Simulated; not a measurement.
# BeBH (triplet): correlated methods under varied settings at scale of all distances = 1.296

Aim: run BeBH (triplet) at one geometry under a spread of methods and options, and see what each costs and gives.

Computed with an electronic-structure code, Gaussian basis. Level: the settings change from run to run.

27 further runs of the same task are left out: 9 for a known fault of the program, 10 that didn't finish, 8 set aside as unsound or not needed. Runs told in other sessions of the task aren't counted.

## (1) The geometry

The geometry derives from a PBE0/def2-TZVP stationary point (not a proven minimum). All distances are scaled together.

3 atoms, charge 0, spin multiplicity 3.

Atoms are counted from 1 here; the program's logs count them from 0.

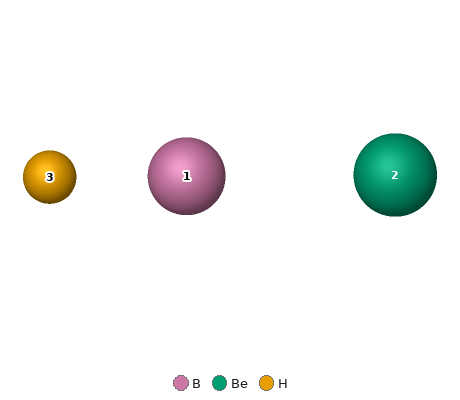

The geometry (boron pink, beryllium teal, hydrogen amber); atoms are numbered from 1 in the order of the file.

## (2) CISD/aug-cc-pVDZ

Contents of in.yaml:

```yaml
crystal:
  periodic: [false, false, false]
  atoms:
    - {symbol: B, position_ang: [0.000000, 0.000000, 0.269317]}
    - {symbol: Be, position_ang: [0.000000, 0.000000, -2.080089]}
    - {symbol: H, position_ang: [0.000000, 0.000000, 1.810772]}
basis:
  gaussian: {orbitals: aug-cc-pVDZ}
magnetization: {spin_polarized: false, initial_magnetization: 2}
correlation: {active_space: {ras: {orbitals: [2, 2, 49], electrons: 6, max_holes: 2, max_particles: 2}, fixed_orbitals: true}}
```

Started as:

```bash
dft run in.yaml --threads 1 --pin off --events-out ev --progress --plain --max-ram 2393MiB
```

What it wrote:

```text
Functional definition: HF
  name "HF"
  cite "Fock, Z. Phys. 61, 126 (1930) doi:10.1007/BF01340294"
  parent pbe
  exchange = exact_x
  correlation = 0
525 factors; integrals over basis functions are off by at most 1.1e-3 eV
mean field evaluation 1: about -1078.4248 eV, gradient 6.7e0 eV
mean field evaluation 2: about -1078.4312 eV, gradient 6.7e0 eV
mean field evaluation 4: about -1079.7495 eV, gradient 2.0e0 eV
mean field evaluation 8: about -1079.9951 eV, gradient 3.0e-1 eV
mean field evaluation 16: about -1079.9991 eV, gradient 1.5e-6 eV
mean field evaluation 32: about -1075.3862 eV, gradient 4.3e-1 eV
mean field evaluation 64: about -1077.7898 eV, gradient 4.9e0 eV
mean field -1079.99909802 eV, -39.6892348026 hartree, gradient 1.5e-6 eV, S^2 2.000000; 7 other end points of the search recorded, 0 dependent functions left out
reference -1079.99909802 eV, -39.6892348026 hartree; 6, 4 occupied and 49, 51 virtual orbitals, 525 factors
state -1083.04179407 eV, -39.8010518201 hartree
Total energy: -1083.04179407 eV, -39.8010518201 hartree
```

Wall time 2.1 s (1 thread of Arm Neoverse V1, shared host).

From the report: 27,052 determinants.

## (3) BCCD on ROHF/cc-pVDZ

Contents of in.yaml:

```yaml
crystal:
  periodic: [false, false, false]
  atoms:
    - {symbol: B, position_ang: [0.000000, 0.000000, 0.269317]}
    - {symbol: Be, position_ang: [0.000000, 0.000000, -2.080089]}
    - {symbol: H, position_ang: [0.000000, 0.000000, 1.810772]}
basis:
  gaussian: {orbitals: cc-pVDZ}
magnetization: {spin_polarized: false, initial_magnetization: 2}
correlation: {method: bccd, electrons: valence, diis_vectors: 4}
output: {forces: true}
```

The command is unchanged.

What it wrote (excerpt; [...] marks lines left out):

```text
Functional definition: HF
  name "HF"
  cite "Fock, Z. Phys. 61, 126 (1930) doi:10.1007/BF01340294"
  parent pbe
[...]
307 factors; integrals over basis functions are off by at most 1.3e-3 eV
[...]
mean field -1079.97205180 eV, -39.6882408723 hartree, gradient 1.1e-6 eV, S^2 2.000000; 9 other end points of the search recorded, 0 dependent functions left out
[...]
determinant -1079.97205180 eV, -39.6882408723 hartree, with singles and doubles -1083.07059401 eV, -39.8021101983 hartree
determinant -1077.29627937 eV, -39.5899080494 hartree, with singles and doubles -1081.12387347 eV, -39.7305695378 hartree
determinant -1077.26609902 eV, -39.5887989416 hartree, with singles and doubles -1080.55977400 eV, -39.7098392648 hartree
determinant -1077.15688300 eV, -39.5847853270 hartree, with singles and doubles -1081.16201437 eV, -39.7319711903 hartree
[...]
determinant -1076.47397445 eV, -39.5596889007 hartree, with singles and doubles -1079.88252542 eV, -39.6849508384 hartree
1 core orbitals not correlated: weight in the atoms' cores, before any rotation towards them, 1.000 or more for the frozen orbitals, at most 0.000 for the correlated occupied ones
reference -1079.97205180 eV, -39.6882408723 hartree; 5, 3 occupied and 27, 29 virtual orbitals, 307 factors
second order -2.25349820 eV of doubles, -0.06990551 eV of singles
cycle   1  -3.10457687 eV  change   -6.0e-3 eV  update   1.1e-2
[...]
cycle  16  -3.10171004 eV  change   -1.0e-7 eV  update   6.6e-7
[...]
Total energy: -1083.07376184 eV, -39.8022266140 hartree
Atom 0 at     0.000000     0.000000     0.269317 Å, force    -0.000000     0.000000     1.139364 eV/Å
Atom 1 at     0.000000     0.000000    -2.080089 Å, force    -0.000000    -0.000000     2.469229 eV/Å
Atom 2 at     0.000000     0.000000     1.810772 Å, force     0.000000     0.000000    -3.608593 eV/Å
Dipole moment:     0.000000     0.000000    -0.205830 e Å
```

Run time: 2.4 s. Hardware: 1 thread of Arm Neoverse V1, shared host.

From the report: correlation -3.1017 eV; largest double amplitude 0.07.

## (4) BCCD(T) on ROHF/cc-pVDZ

in.yaml, as its differences from that of step 3:

```diff
@@ -9,3 +9,4 @@
 magnetization: {spin_polarized: false, initial_magnetization: 2}
-correlation: {method: bccd, electrons: valence, diis_vectors: 4}
+correlation: {method: bccd_t, electrons: outside_noble_gas}
+scf: {lower_state_search: light}
 output: {forces: true}
```

Launched as before.

What it wrote (excerpt; [...] marks lines left out):

```text
Functional definition: HF
  name "HF"
  cite "Fock, Z. Phys. 61, 126 (1930) doi:10.1007/BF01340294"
  parent pbe
[...]
307 factors; integrals over basis functions are off by at most 1.3e-3 eV
[...]
mean field -1079.97205180 eV, -39.6882408723 hartree, gradient 1.1e-6 eV, S^2 2.000000; 9 other end points of the search recorded, 0 dependent functions left out
[...]
determinant -1079.97205180 eV, -39.6882408723 hartree, with singles and doubles -1083.05111960 eV, -39.8013945269 hartree
determinant -1077.29627937 eV, -39.5899080494 hartree, with singles and doubles -1081.10388309 eV, -39.7298349051 hartree
determinant -1077.26609902 eV, -39.5887989416 hartree, with singles and doubles -1080.53922763 eV, -39.7090841997 hartree
determinant -1077.15688300 eV, -39.5847853270 hartree, with singles and doubles -1081.14202842 eV, -39.7312367200 hartree
[...]
determinant -1076.47397445 eV, -39.5596889007 hartree, with singles and doubles -1079.86207889 eV, -39.6841994424 hartree
2 core orbitals not correlated: weight in the atoms' cores, before any rotation towards them, 1.000 or more for the frozen orbitals, at most 0.000 for the correlated occupied ones
reference -1079.97205180 eV, -39.6882408723 hartree; 4, 2 occupied and 27, 29 virtual orbitals, 307 factors
second order -2.23383690 eV of doubles, -0.06985147 eV of singles
cycle   1  -3.08519640 eV  change   -6.1e-3 eV  update   1.1e-2
[...]
cycle  14  -3.08235079 eV  change    4.8e-7 eV  update   9.2e-7
perturbative correction -0.11460436 eV, -0.0042116325 hartree
[...]
Total energy: -1083.16900695 eV, -39.8057268070 hartree
Atom 0 at     0.000000     0.000000     0.269317 Å, force    -0.000000     0.000000     1.126941 eV/Å
Atom 1 at     0.000000     0.000000    -2.080089 Å, force    -0.000000     0.000000     2.396695 eV/Å
Atom 2 at     0.000000     0.000000     1.810772 Å, force     0.000000    -0.000000    -3.523636 eV/Å
Dipole moment:     0.000000     0.000000    -0.176453 e Å
```

Wall time 2.1 s (1 thread of Arm Neoverse V1, shared host).

From the report: correlation -3.1970 eV; largest double amplitude 0.07.

## (5) CCSDT(Q) on ROHF/cc-pVDZ

in.yaml, as its differences from that of step 4:

```diff
@@ -9,4 +9,3 @@
 magnetization: {spin_polarized: false, initial_magnetization: 2}
-correlation: {method: bccd_t, electrons: outside_noble_gas}
-scf: {lower_state_search: light}
-output: {forces: true}
+correlation: {method: ccsdt_q, electrons: valence, diis_vectors: 4}
+scf: {lower_state_search: full}
```

Same command.

What it wrote (excerpt; [...] marks lines left out):

```text
Functional definition: HF
  name "HF"
  cite "Fock, Z. Phys. 61, 126 (1930) doi:10.1007/BF01340294"
  parent pbe
[...]
579 factors; integrals over basis functions are off by at most 1.5e-7 eV
[...]
mean field -1079.97208426 eV, -39.6882420653 hartree, gradient 2.0e-6 eV, S^2 2.000000; 13 other end points of the search recorded, 0 dependent functions left out
[...]
determinant -1079.97208426 eV, -39.6882420653 hartree, with singles and doubles -1083.07064375 eV, -39.8021120261 hartree
determinant -1077.29632602 eV, -39.5899097635 hartree, with singles and doubles -1081.12392108 eV, -39.7305712876 hartree
determinant -1077.26615379 eV, -39.5888009546 hartree, with singles and doubles -1080.55983168 eV, -39.7098413845 hartree
determinant -1077.15691801 eV, -39.5847866137 hartree, with singles and doubles -1081.16205229 eV, -39.7319725838 hartree
determinant -1076.56975388 eV, -39.5632087300 hartree, with singles and doubles -1079.80721013 eV, -39.6821830525 hartree
determinant -1076.47403162 eV, -39.5596910019 hartree, with singles and doubles -1079.88260322 eV, -39.6849536975 hartree
1 core orbitals not correlated: weight in the atoms' cores, before any rotation towards them, 1.000 or more for the frozen orbitals, at most 0.000 for the correlated occupied ones
reference -1079.97208426 eV, -39.6882420653 hartree; 5, 3 occupied and 27, 29 virtual orbitals, 579 factors
second order -2.25352483 eV of doubles, -0.06990471 eV of singles
cycle   1  -2.81103763 eV  change   -4.9e-1 eV  update   7.8e-2
[...]
cycle  25  -3.26360867 eV  change   -3.1e-7 eV  update   5.7e-7
perturbative correction -0.00713539 eV, -0.0002622207 hartree
Total energy: -1083.24282832 eV, -39.8084396923 hartree
```

Run time: 8 s. Hardware: 1 thread of Arm Neoverse V1, shared host.

From the report: correlation -3.2707 eV; T1 0.041; largest double amplitude 0.08.

## (6) CISDTQ/STO-3G

Contents of in.yaml:

```yaml
crystal:
  periodic: [false, false, false]
  atoms:
    - {symbol: B, position_ang: [0.000000, 0.000000, 0.269317]}
    - {symbol: Be, position_ang: [0.000000, 0.000000, -2.080089]}
    - {symbol: H, position_ang: [0.000000, 0.000000, 1.810772]}
basis:
  gaussian: {orbitals: STO-3G}
magnetization: {spin_polarized: false, initial_magnetization: 2}
correlation: {active_space: {ras: {orbitals: [4, 2, 5], electrons: 10, max_holes: 4, max_particles: 4}, fixed_orbitals: true}}
output: {forces: true}
```

Same command.

What it wrote (excerpt; [...] marks lines left out):

```text
Functional definition: HF
  name "HF"
  cite "Fock, Z. Phys. 61, 126 (1930) doi:10.1007/BF01340294"
  parent pbe
[...]
133 factors; integrals over basis functions are off by at most 7.3e-4 eV
[...]
mean field -1063.49561826 eV, -39.0827431079 hartree, gradient 9.1e-6 eV, S^2 2.000000; 5 other end points of the search recorded, 0 dependent functions left out
reference -1063.49561826 eV, -39.0827431079 hartree; 6, 4 occupied and 5, 7 virtual orbitals, 133 factors
state -1066.10858958 eV, -39.1787680326 hartree
[...]
Total energy: -1066.10858958 eV, -39.1787680326 hartree
Atom 0 at     0.000000     0.000000     0.269317 Å, force     0.000000     0.000000     1.760385 eV/Å
Atom 1 at     0.000000     0.000000    -2.080089 Å, force    -0.000000     0.000000     3.024900 eV/Å
Atom 2 at     0.000000     0.000000     1.810772 Å, force     0.000000    -0.000000    -4.785285 eV/Å
Dipole moment:    -0.000000    -0.000000     0.056113 e Å
```

Wall time 1.1 s (1 thread of Arm Neoverse V1, shared host).

From the report: 20,580 determinants.

## (7) HF (UHF)/STO-3G

Contents of in.yaml:

```yaml
crystal:
  periodic: [false, false, false]
  atoms:
    - {symbol: B, position_ang: [0.000000, 0.000000, 0.269317]}
    - {symbol: Be, position_ang: [0.000000, 0.000000, -2.080089]}
    - {symbol: H, position_ang: [0.000000, 0.000000, 1.810772]}
basis:
  gaussian: {orbitals: STO-3G, point_charges: [{charge: 1.00, position_ang: [4.268, -0.352, 0.560]}]}
magnetization: {spin_polarized: true, initial_magnetization: 2}
hamiltonian: {xc: hf}
output: {forces: true, orbitals: {seedname: orbitals}}
```

The command is unchanged.

What it wrote (excerpt; [...] marks lines left out):

```text
Functional definition: HF
  name "HF"
  cite "Fock, Z. Phys. 61, 126 (1930) doi:10.1007/BF01340294"
  parent pbe
[...]
133 factors; integrals over basis functions are off by at most 7.3e-4 eV
[...]
mean field -1063.96116330 eV, -39.0998515723 hartree, gradient 4.5e-6 eV, S^2 2.113630; 5 other end points of the search recorded, 0 dependent functions left out
[...]
reference -1063.96116330 eV, -39.0998515723 hartree; 6, 4 occupied and 5, 7 virtual orbitals, 133 factors
Total energy: -1063.96116330 eV, -39.0998515723 hartree
Atom 0 at     0.000000     0.000000     0.269317 Å, force     0.088306    -0.007283     3.365127 eV/Å
Atom 1 at     0.000000     0.000000    -2.080089 Å, force    -0.039395     0.003249     3.143514 eV/Å
Atom 2 at     0.000000     0.000000     1.810772 Å, force     0.020197    -0.001666    -6.532915 eV/Å
Dipole moment:    -0.095491     0.007876    -0.252004 e Å
```

It took 0.12 s on 1 thread of Arm Neoverse V1, shared host.

From the report: ⟨S²⟩ of the determinant 2.114 (pure triplet: 2.00).

## (8) MP2 on UHF/6-31++G**

Contents of in.yaml:

```yaml
crystal:
  periodic: [false, false, false]
  atoms:
    - {symbol: B, position_ang: [0.000000, 0.000000, 0.269317]}
    - {symbol: Be, position_ang: [0.000000, 0.000000, -2.080089]}
    - {symbol: H, position_ang: [0.000000, 0.000000, 1.810772]}
basis:
  gaussian: {orbitals: "6-31++G**"}
magnetization: {spin_polarized: true, initial_magnetization: 2}
correlation: {method: mp2, electrons: outside_noble_gas}
output: {forces: true}
```

Launched as before.

What it wrote (excerpt; [...] marks lines left out):

```text
Functional definition: HF
  name "HF"
  cite "Fock, Z. Phys. 61, 126 (1930) doi:10.1007/BF01340294"
  parent pbe
[...]
380 factors; integrals over basis functions are off by at most 1.3e-3 eV
[...]
mean field -1080.01595860 eV, -39.6898544175 hartree, gradient 1.9e-6 eV, S^2 2.053733; 3 other end points of the search recorded, 0 dependent functions left out
2 core orbitals not correlated: weight in the atoms' cores, before any rotation towards them, 1.000 or more for the frozen orbitals, at most 0.000 for the correlated occupied ones
reference -1080.01595860 eV, -39.6898544175 hartree; 4, 2 occupied and 38, 40 virtual orbitals, 380 factors
second order -2.01106166 eV of doubles, -0.00000000 eV of singles
[...]
Total energy: -1082.02702026 eV, -39.7637595703 hartree
Atom 0 at     0.000000     0.000000     0.269317 Å, force    -0.000000    -0.000000     1.178725 eV/Å
Atom 1 at     0.000000     0.000000    -2.080089 Å, force    -0.000000    -0.000000     2.859456 eV/Å
Atom 2 at     0.000000     0.000000     1.810772 Å, force     0.000000     0.000000    -4.038181 eV/Å
Dipole moment:     0.000000    -0.000000    -0.312124 e Å
```

Wall time 0.45 s (1 thread of Arm Neoverse V1, shared host).

From the report: ⟨S²⟩ of the determinant 2.054 (pure triplet: 2.00).

## (9) HF (ROHF)/def2-SVPD

Contents of in.yaml:

```yaml
crystal:
  periodic: [false, false, false]
  atoms:
    - {symbol: B, position_ang: [0.000000, 0.000000, 0.269317]}
    - {symbol: Be, position_ang: [0.000000, 0.000000, -2.080089]}
    - {symbol: H, position_ang: [0.000000, 0.000000, 1.810772]}
basis:
  gaussian: {orbitals: def2-SVPD}
magnetization: {spin_polarized: false, initial_magnetization: 2}
hamiltonian: {xc: hf}
output: {orbitals: {seedname: orbitals}}
```

The command is unchanged.

What it wrote:

```text
Functional definition: HF
  name "HF"
  cite "Fock, Z. Phys. 61, 126 (1930) doi:10.1007/BF01340294"
  parent pbe
  exchange = exact_x
  correlation = 0
440 factors; their error is unknown
mean field evaluation 1: about -1077.4131 eV, gradient 6.9e0 eV
mean field evaluation 2: about -1078.3866 eV, gradient 4.1e0 eV
mean field evaluation 4: about -1078.9103 eV, gradient 1.1e0 eV
mean field evaluation 8: about -1078.9515 eV, gradient 8.7e-2 eV
mean field evaluation 16: about -1078.5141 eV, gradient 6.9e0 eV
mean field evaluation 32: about -1078.7848 eV, gradient 2.2e0 eV
mean field evaluation 64: about -1060.7457 eV, gradient 1.1e1 eV
mean field -1078.95470010 eV, -39.6508538871 hartree, gradient 2.4e-5 eV, S^2 2.000000; 0 other end points of the search recorded, 0 dependent functions left out
reference -1078.95470010 eV, -39.6508538871 hartree; 6, 4 occupied and 34, 36 virtual orbitals, 440 factors
Total energy: -1078.95470010 eV, -39.6508538871 hartree
```

Run time: 0.18 s. Hardware: 1 thread of Arm Neoverse V1, shared host.

## (10) CCSDT/6-31G

Contents of in.yaml:

```yaml
crystal:
  periodic: [false, false, false]
  atoms:
    - {symbol: B, position_ang: [0.000000, 0.000000, 0.269317]}
    - {symbol: Be, position_ang: [0.000000, 0.000000, -2.080089]}
    - {symbol: H, position_ang: [0.000000, 0.000000, 1.810772]}
basis:
  gaussian: {orbitals: 6-31G, point_charges: [{charge: -1.00, position_ang: [4.081, 0.474, 0.975]}]}
magnetization: {spin_polarized: true, initial_magnetization: 2}
hamiltonian: {xc: {name: PBE}}
correlation: {method: ccsdt, electrons: outside_noble_gas}
scf: {omitted_lower_state_checks: [cluster_reference]}
output: {forces: true}
```

The command is unchanged.

What it wrote (excerpt; [...] marks lines left out):

```text
Functional definition: PBE
  name "PBE"
  cite "Perdew, Burke & Ernzerhof, Phys. Rev. Lett. 77, 3865 (1996) doi:10.1103/PhysRevLett.77.3865"
  parent pbe
[...]
444 factors; integrals over basis functions are off by at most 2.0e-7 eV
[...]
mean field -1084.88573928 eV, -39.8688155567 hartree, gradient 3.1e-6 eV, S^2 2.004978; 4 other end points of the search recorded, 0 dependent functions left out
2 core orbitals not correlated: weight in the atoms' cores, before any rotation towards them, 1.000 or more for the frozen orbitals, at most 0.000 for the correlated occupied ones
reference -1079.34020248 eV, -39.6650208381 hartree; 4, 2 occupied and 14, 16 virtual orbitals, 444 factors
second order -1.70865938 eV of doubles, -0.18496396 eV of singles
cycle   1  -2.25064720 eV  change   -3.6e-1 eV  update   7.6e-2
[...]
cycle  26  -2.66336705 eV  change   -3.7e-8 eV  update   5.3e-8
[...]
Total energy: -1082.00356953 eV, -39.7628977718 hartree
Atom 0 at     0.000000     0.000000     0.269317 Å, force     0.146668     0.017035     1.114157 eV/Å
Atom 1 at     0.000000     0.000000    -2.080089 Å, force     0.019731     0.002292     2.199088 eV/Å
Atom 2 at     0.000000     0.000000     1.810772 Å, force    -0.065308    -0.007585    -3.259737 eV/Å
Dipole moment:     0.163212     0.018957     0.071134 e Å
Checks for a lower state left out: cluster_reference
```

Run time: 3.9 s. Hardware: 1 thread of Arm Neoverse V1, shared host.

From the report: ⟨S²⟩ of the determinant 2.005 (pure triplet: 2.00); correlation -2.6634 eV; T1 0.032; largest double amplitude 0.12. The orbitals are Kohn-Sham ones, so correlation energy and T1 don't compare with those on Hartree-Fock orbitals.

## (11) The runs in one table

Where basis and cores are those of an earlier FCI/cc-pVDZ run (-1083.2247 eV), and the records show the same count of frozen orbitals and kind of state, the miss against it is given; a blank cell means that this couldn't be shown.

| level | correlated | functions | energy (eV) | from FCI (meV) | time |
| --- | --- | --- | --- | --- | --- |
| CISD/aug-cc-pVDZ | outside noble gas | 55 | -1083.0418 |  | 2.1 s |
| BCCD on ROHF/cc-pVDZ | valence | 33 | -1083.0738 |  | 2.4 s |
| BCCD(T) on ROHF/cc-pVDZ | outside noble gas | 33 | -1083.1690 | 55.7 | 2.1 s |
| CCSDT(Q) on ROHF/cc-pVDZ | valence | 33 | -1083.2428 |  | 8 s |
| CISDTQ/STO-3G | all | 11 | -1066.1086 |  | 1.1 s |
| HF (UHF)/STO-3G (beside a point charge) |  | 11 | -1063.9612 |  | 0.12 s |
| MP2 on UHF/6-31++G** | outside noble gas | 44 | -1082.0270 |  | 0.45 s |
| HF (ROHF)/def2-SVPD |  | 40 | -1078.9547 |  | 0.18 s |
| CCSDT/6-31G (beside a point charge, on PBE orbitals) | outside noble gas | 20 | -1082.0036 |  | 3.9 s |

## (12) Results

| quantity | value |
| --- | --- |
| runs | 9 |
| quickest | HF (UHF)/STO-3G (beside a point charge), 0.12 s |
| slowest | CCSDT(Q) on ROHF/cc-pVDZ, 8 s |

**Reading.** Total energies in different bases, with other cores or another treatment of relativity can't be set against each other. CCSDT(Q) on ROHF/cc-pVDZ took 67 times as long as HF (UHF)/STO-3G (beside a point charge); the jobs differ in more than the method.
